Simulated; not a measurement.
# Magnetic order in a calculation of Cs₂CuCl₄

Cs₂CuCl₄, orthorhombic, space group Pnma (No. 62). Collinear spins, PBEsol+U. Red arrows stand for moments up, blue ones for moments down; the arrows' direction in space is only a way to draw them. Other atoms are drawn small. Thin lines mark a cell that repeats in the calculation.

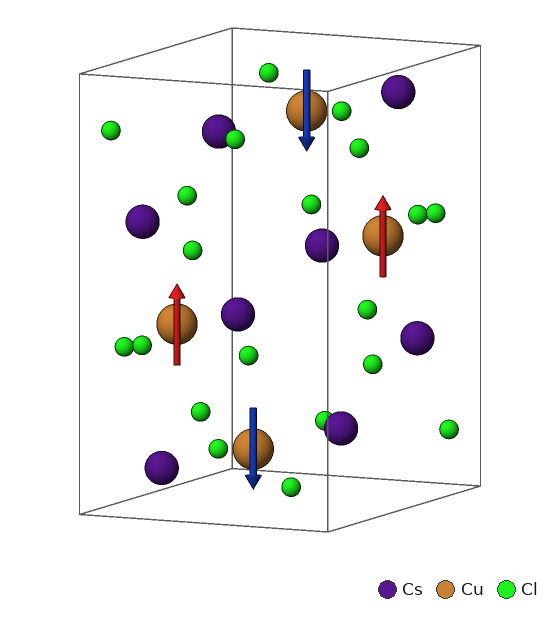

The Cu atoms carry 0.47 μB each, as the program attributes them to the atoms. Counted once each, as many moments point up as down, so the order is antiferromagnetic. Seen from any one Cu atom, both Cu at 6.26 Å are parallel; both Cu at 6.39 Å are antiparallel; both Cu at 6.78 Å are parallel. Whether this order is the lowest in energy takes runs of other orders to tell.

The run (SCF, PBEsol+U, spin-polarised, Cs2CuCl4, 28 atoms, k-mesh 4×4×4, cutoff 420 eV) took 5.9 s on 1 × NVIDIA GB200 (shared by up to 2 runs) with 32 threads of Arm Neoverse V2, shared host.
